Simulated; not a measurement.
# GeN (doublet): PBE, r2SCAN, PBE0, B3LYP, r2SCANh, wB97M-V, B2PLYP, RPA-PBE over vertical spin and charge gaps, cc-pVTZ

Aim: run GeN (doublet) with these functionals over vertical spin and charge gaps, and hold them against the top wave-function level at the same points.

Program: an electronic-structure code, Gaussian basis. Level of theory: cc-pVTZ, all electrons in the functionals, frozen cores in the correlation of double hybrids and RPA. These are calculated values, not measurements.

Plan: PBE, r2SCAN, PBE0, B3LYP, r2SCANh, wB97M-V, B2PLYP, RPA-PBE, at charge 0, doublet; charge 0, quartet; charge 1, singlet; charge 1, triplet (not every functional at every point).

17 further runs of the same task are left out: 10 that didn't finish, 7 set aside as unsound or not needed.

## Step 1: The system

The geometry is a PBE0/def2-TZVP stationary point (not a proven minimum). No spin-orbit coupling is included. The filled d shell of Ge may be among the frozen orbitals whatever the setting's name suggests; the logs give the count.

2 atoms, charge 0, spin multiplicity 2.

Atoms are counted from 1 here; the program's logs count them from 0.

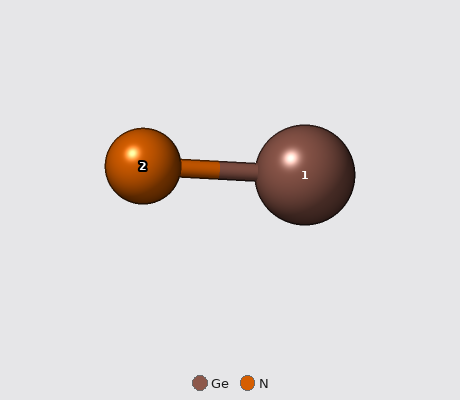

The geometry (germanium brown, nitrogen orange); atoms are numbered from 1 in the order of the file.

No dispersion term is added; wB97M-V holds VV10 nonlocal correlation. B3LYP takes the VWN-RPA correlation.

The geometry shown and the zero of energy belong to the point charge 0, doublet. The yardstick, UCCSD(T), and other wave-function levels (R restricted, U unrestricted, valence and pair active spaces) come from earlier runs.

## Step 2: PBE, charge 0, doublet

File in.yaml:

```yaml
crystal:
  periodic: [false, false, false]
  atoms:
    - {symbol: Ge, position_ang: [0.000000, 0.000000, 0.000000]}
    - {symbol: N, position_ang: [0.000000, 0.000000, 1.738805]}
basis:
  gaussian: {orbitals: cc-pVTZ}
magnetization: {spin_polarized: true, initial_magnetization: 1}
hamiltonian: {xc: {name: PBE}}
output: {orbitals: {seedname: orbitals}}
```

Launch:

```console
$ dft run in.yaml --threads 1 --pin off --events-out ev --progress --plain --max-ram 2393MiB
```

Output, cut to the lines that bear on the results:

```text
Functional definition: PBE
  name "PBE"
  cite "Perdew, Burke & Ernzerhof, Phys. Rev. Lett. 77, 3865 (1996) doi:10.1103/PhysRevLett.77.3865"
  parent pbe
[...]
532 factors; their error is unknown
[...]
mean field -57996.33067490 eV, -2131.3258409777 hartree, gradient 8.0e-6 eV, S^2 0.766638; 4 other end points of the search recorded, 0 dependent functions left out
reference -57996.33069921 eV, -2131.3258418712 hartree; 20, 19 occupied and 53, 54 virtual orbitals, 532 factors
Total energy: -57996.33069921 eV, -2131.3258418712 hartree
```

Wall time 8.5 s (1 thread of AMD EPYC 7R43, shared host).

From the report: ⟨S²⟩ of the determinant 0.767 (pure doublet: 0.75).

## Step 3: PBE, charge 0, quartet

in.yaml, as its differences from that of step 2:

```diff
@@ -7,3 +7,3 @@
   gaussian: {orbitals: cc-pVTZ}
-magnetization: {spin_polarized: true, initial_magnetization: 1}
+magnetization: {spin_polarized: true, initial_magnetization: 3}
 hamiltonian: {xc: {name: PBE}}
```

The command is unchanged.

Output, cut to the lines that bear on the results:

```text
Functional definition: PBE
  name "PBE"
  cite "Perdew, Burke & Ernzerhof, Phys. Rev. Lett. 77, 3865 (1996) doi:10.1103/PhysRevLett.77.3865"
  parent pbe
[...]
532 factors; their error is unknown
[...]
mean field -57993.69219906 eV, -2131.2288787789 hartree, gradient 8.9e-6 eV, S^2 3.758650; 12 other end points of the search recorded, 0 dependent functions left out
reference -57993.69222686 eV, -2131.2288798006 hartree; 21, 18 occupied and 52, 55 virtual orbitals, 532 factors
Total energy: -57993.69222686 eV, -2131.2288798006 hartree
```

It took 9 s on 1 thread of AMD EPYC 7R43, shared host.

From the report: ⟨S²⟩ of the determinant 3.759 (pure quartet: 3.75).

From charge 0, doublet: +254.6 kJ/mol.

## Step 4: PBE, charge 1, singlet

in.yaml, as its differences from that of step 3:

```diff
@@ -7,3 +7,4 @@
   gaussian: {orbitals: cc-pVTZ}
-magnetization: {spin_polarized: true, initial_magnetization: 3}
+total_charge: 1
+magnetization: {spin_polarized: true, initial_magnetization: 0}
 hamiltonian: {xc: {name: PBE}}
```

Same command.

Output, cut to the lines that bear on the results:

```text
Functional definition: PBE
  name "PBE"
  cite "Perdew, Burke & Ernzerhof, Phys. Rev. Lett. 77, 3865 (1996) doi:10.1103/PhysRevLett.77.3865"
  parent pbe
[...]
532 factors; their error is unknown
[...]
mean field -57986.20493933 eV, -2130.9537270590 hartree, gradient 7.4e-6 eV, S^2 1.007524; 17 other end points of the search recorded, 0 dependent functions left out
reference -57986.20496768 eV, -2130.9537281009 hartree; 19, 19 occupied and 54, 54 virtual orbitals, 532 factors
Total energy: -57986.20496768 eV, -2130.9537281009 hartree
```

It took 28 s on 1 thread of AMD EPYC 7R43, shared host.

From the report: ⟨S²⟩ of the determinant 1.008 (pure singlet: 0.00). The determinant is far from a pure spin state, so its energy mixes those of several spin states (harmless only where they are near-degenerate, as at dissociation).

From charge 0, doublet: +977.0 kJ/mol.

## Step 5: PBE, charge 1, triplet

in.yaml, as its differences from that of step 4:

```diff
@@ -8,3 +8,3 @@
 total_charge: 1
-magnetization: {spin_polarized: true, initial_magnetization: 0}
+magnetization: {spin_polarized: true, initial_magnetization: 2}
 hamiltonian: {xc: {name: PBE}}
```

Launched as before.

Output, cut to the lines that bear on the results:

```text
Functional definition: PBE
  name "PBE"
  cite "Perdew, Burke & Ernzerhof, Phys. Rev. Lett. 77, 3865 (1996) doi:10.1103/PhysRevLett.77.3865"
  parent pbe
[...]
532 factors; their error is unknown
[...]
mean field -57986.57863718 eV, -2130.9674602018 hartree, gradient 7.8e-6 eV, S^2 2.014729; 8 other end points of the search recorded, 0 dependent functions left out
reference -57986.57866588 eV, -2130.9674612563 hartree; 20, 18 occupied and 53, 55 virtual orbitals, 532 factors
Total energy: -57986.57866588 eV, -2130.9674612563 hartree
```

Run time: 7 s. Hardware: 1 thread of AMD EPYC 7R43, shared host.

From the report: ⟨S²⟩ of the determinant 2.015 (pure triplet: 2.00).

From charge 0, doublet: +940.9 kJ/mol.

## Step 6: r2SCAN, charge 0, doublet

File in.yaml:

```yaml
crystal:
  periodic: [false, false, false]
  atoms:
    - {symbol: Ge, position_ang: [0.000000, 0.000000, 0.000000]}
    - {symbol: N, position_ang: [0.000000, 0.000000, 1.738805]}
basis:
  gaussian: {orbitals: cc-pVTZ}
magnetization: {spin_polarized: true, initial_magnetization: 1}
hamiltonian: {xc: {name: r2SCAN}}
```

The command is unchanged.

Output, cut to the lines that bear on the results:

```text
Functional definition: r2SCAN
  name "r2SCAN"
  cite "Furness, Kaplan, Ning, Perdew & Sun, J. Phys. Chem. Lett. 11, 8208 (2020) doi:10.1021/acs.jpclett.0c02405"
  cite "Furness, Kaplan, Ning, Perdew & Sun, J. Phys. Chem. Lett. 11, 9248 (2020) doi:10.1021/acs.jpclett.0c03077"
  parent r2scan
[...]
532 factors; their error is unknown
[...]
mean field -58005.28179007 eV, -2131.6547883929 hartree, gradient 2.3e-6 eV, S^2 0.796046; 10 other end points of the search recorded, 0 dependent functions left out
reference -58005.28180014 eV, -2131.6547887629 hartree; 20, 19 occupied and 53, 54 virtual orbitals, 532 factors
Total energy: -58005.28180014 eV, -2131.6547887629 hartree
```

It took 35 s on 1 thread of AMD EPYC 7R43, shared host.

From the report: ⟨S²⟩ of the determinant 0.796 (pure doublet: 0.75).

## Step 7: r2SCAN, charge 0, quartet

in.yaml, as its differences from that of step 6:

```diff
@@ -7,3 +7,3 @@
   gaussian: {orbitals: cc-pVTZ}
-magnetization: {spin_polarized: true, initial_magnetization: 1}
+magnetization: {spin_polarized: true, initial_magnetization: 3}
 hamiltonian: {xc: {name: r2SCAN}}
```

Same command.

Output, cut to the lines that bear on the results:

```text
Functional definition: r2SCAN
  name "r2SCAN"
  cite "Furness, Kaplan, Ning, Perdew & Sun, J. Phys. Chem. Lett. 11, 8208 (2020) doi:10.1021/acs.jpclett.0c02405"
  cite "Furness, Kaplan, Ning, Perdew & Sun, J. Phys. Chem. Lett. 11, 9248 (2020) doi:10.1021/acs.jpclett.0c03077"
  parent r2scan
[...]
532 factors; their error is unknown
[...]
mean field -58002.88110783 eV, -2131.5665649480 hartree, gradient 1.1e-5 eV, S^2 3.781347; 11 other end points of the search recorded, 0 dependent functions left out
reference -58002.88111850 eV, -2131.5665653400 hartree; 21, 18 occupied and 52, 55 virtual orbitals, 532 factors
Total energy: -58002.88111850 eV, -2131.5665653400 hartree
```

It took 30 s on 1 thread of AMD EPYC 7R43, shared host.

From the report: ⟨S²⟩ of the determinant 3.781 (pure quartet: 3.75).

From charge 0, doublet: +231.6 kJ/mol.

## Step 8: r2SCAN, charge 1, singlet

in.yaml, as its differences from that of step 7:

```diff
@@ -7,3 +7,5 @@
   gaussian: {orbitals: cc-pVTZ}
-magnetization: {spin_polarized: true, initial_magnetization: 3}
+total_charge: 1
+magnetization: {spin_polarized: true, initial_magnetization: 0}
 hamiltonian: {xc: {name: r2SCAN}}
+output: {forces: true}
```

Launched as before.

Output, cut to the lines that bear on the results:

```text
Functional definition: r2SCAN
  name "r2SCAN"
  cite "Furness, Kaplan, Ning, Perdew & Sun, J. Phys. Chem. Lett. 11, 8208 (2020) doi:10.1021/acs.jpclett.0c02405"
  cite "Furness, Kaplan, Ning, Perdew & Sun, J. Phys. Chem. Lett. 11, 9248 (2020) doi:10.1021/acs.jpclett.0c03077"
  parent r2scan
[...]
532 factors; their error is unknown
[...]
mean field -57995.22036592 eV, -2131.2850378752 hartree, gradient 5.4e-7 eV, S^2 1.015714; 15 other end points of the search recorded, 0 dependent functions left out
[...]
reference -57995.22037670 eV, -2131.2850382715 hartree; 19, 19 occupied and 54, 54 virtual orbitals, 532 factors
Total energy: -57995.22037670 eV, -2131.2850382715 hartree
Atom 0 at     0.000000     0.000000     0.000000 Å, force     0.000000     0.000000    -0.784078 eV/Å
Atom 1 at     0.000000     0.000000     1.738805 Å, force    -0.000000     0.000000     0.784078 eV/Å
Dipole moment:     0.000000     0.000000    -0.363780 e Å
```

Wall time 59 s (1 thread of AMD EPYC 7R43, shared host).

From the report: ⟨S²⟩ of the determinant 1.016 (pure singlet: 0.00). The determinant is far from a pure spin state, so its energy mixes those of several spin states (harmless only where they are near-degenerate, as at dissociation).

From charge 0, doublet: +970.8 kJ/mol.

## Step 9: r2SCAN, charge 1, triplet

in.yaml, as its differences from that of step 8:

```diff
@@ -8,4 +8,3 @@
 total_charge: 1
-magnetization: {spin_polarized: true, initial_magnetization: 0}
+magnetization: {spin_polarized: true, initial_magnetization: 2}
 hamiltonian: {xc: {name: r2SCAN}}
-output: {forces: true}
```

The command is unchanged.

Output, cut to the lines that bear on the results:

```text
Functional definition: r2SCAN
  name "r2SCAN"
  cite "Furness, Kaplan, Ning, Perdew & Sun, J. Phys. Chem. Lett. 11, 8208 (2020) doi:10.1021/acs.jpclett.0c02405"
  cite "Furness, Kaplan, Ning, Perdew & Sun, J. Phys. Chem. Lett. 11, 9248 (2020) doi:10.1021/acs.jpclett.0c03077"
  parent r2scan
[...]
532 factors; their error is unknown
[...]
mean field -57995.58440429 eV, -2131.2984160387 hartree, gradient 4.9e-6 eV, S^2 2.044214; 6 other end points of the search recorded, 0 dependent functions left out
reference -57995.58441510 eV, -2131.2984164360 hartree; 20, 18 occupied and 53, 55 virtual orbitals, 532 factors
Total energy: -57995.58441510 eV, -2131.2984164360 hartree
```

Wall time 19 s (1 thread of AMD EPYC 7R43, shared host).

From the report: ⟨S²⟩ of the determinant 2.044 (pure triplet: 2.00).

From charge 0, doublet: +935.7 kJ/mol.

## Step 10: PBE0, charge 0, doublet

File in.yaml:

```yaml
crystal:
  periodic: [false, false, false]
  atoms:
    - {symbol: Ge, position_ang: [0.000000, 0.000000, 0.000000]}
    - {symbol: N, position_ang: [0.000000, 0.000000, 1.738805]}
basis:
  gaussian: {orbitals: cc-pVTZ}
magnetization: {spin_polarized: true, initial_magnetization: 1}
hamiltonian: {xc: {name: PBE0}}
output: {orbitals: {seedname: orbitals}}
```

Launched as before.

Output, cut to the lines that bear on the results:

```text
Functional definition: PBE0
  name "PBE0"
  cite "Adamo & Barone, J. Chem. Phys. 110, 6158 (1999) doi:10.1063/1.478522"
  cite "Perdew, Burke & Ernzerhof, Phys. Rev. Lett. 77, 3865 (1996) doi:10.1103/PhysRevLett.77.3865"
  parent pbe
[...]
470 factors; integrals over basis functions are off by at most 1.3e-3 eV
[...]
mean field -57997.41176018 eV, -2131.3655701290 hartree, gradient 2.4e-6 eV, S^2 0.770273; 5 other end points of the search recorded, 0 dependent functions left out
reference -57997.41177915 eV, -2131.3655708260 hartree; 20, 19 occupied and 53, 54 virtual orbitals, 470 factors
Total energy: -57997.41177915 eV, -2131.3655708260 hartree
```

It took 14 s on 1 thread of AMD EPYC 7R43, shared host.

From the report: ⟨S²⟩ of the determinant 0.770 (pure doublet: 0.75).

The fields below are evaluated on a grid from the run's orbitals.

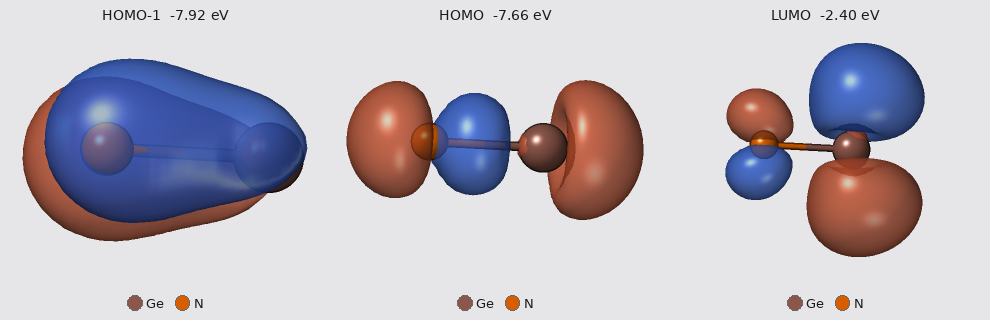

Frontier orbitals at PBE0/cc-pVTZ (alpha spin); each surface holds 70 % of the orbital's density, blue and red mark the sign.

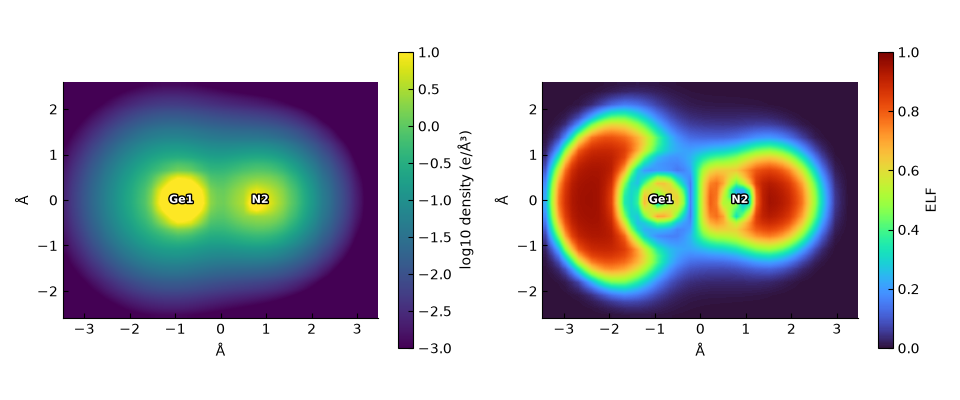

Density (left) and ELF (right) in a plane through or near 2 of the atoms.

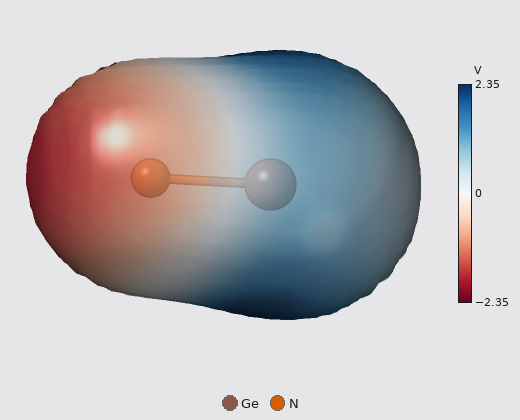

Electrostatic potential on the surface of density 0.002 e/bohr³; red is low, blue high. It runs from -1.82 V near N2 to 2.35 V near Ge1.

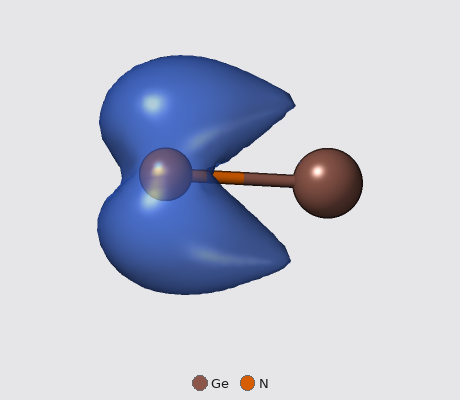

Spin density at ±0.05 e/Å³ (alpha excess blue, beta excess red).

## Step 11: PBE0, charge 0, quartet

in.yaml, as its differences from that of step 10:

```diff
@@ -7,3 +7,3 @@
   gaussian: {orbitals: cc-pVTZ}
-magnetization: {spin_polarized: true, initial_magnetization: 1}
+magnetization: {spin_polarized: true, initial_magnetization: 3}
 hamiltonian: {xc: {name: PBE0}}
```

The command is unchanged.

Output, cut to the lines that bear on the results:

```text
Functional definition: PBE0
  name "PBE0"
  cite "Adamo & Barone, J. Chem. Phys. 110, 6158 (1999) doi:10.1063/1.478522"
  cite "Perdew, Burke & Ernzerhof, Phys. Rev. Lett. 77, 3865 (1996) doi:10.1103/PhysRevLett.77.3865"
  parent pbe
[...]
470 factors; integrals over basis functions are off by at most 1.3e-3 eV
[...]
mean field -57995.02580414 eV, -2131.2778878619 hartree, gradient 1.2e-6 eV, S^2 3.768001; 3 other end points of the search recorded, 0 dependent functions left out
reference -57995.02582516 eV, -2131.2778886343 hartree; 21, 18 occupied and 52, 55 virtual orbitals, 470 factors
Total energy: -57995.02582516 eV, -2131.2778886343 hartree
```

It took 6 s on 1 thread of AMD EPYC 7R43, shared host.

From the report: ⟨S²⟩ of the determinant 3.768 (pure quartet: 3.75).

From charge 0, doublet: +230.2 kJ/mol.

(Continued in part 2 of 3.)
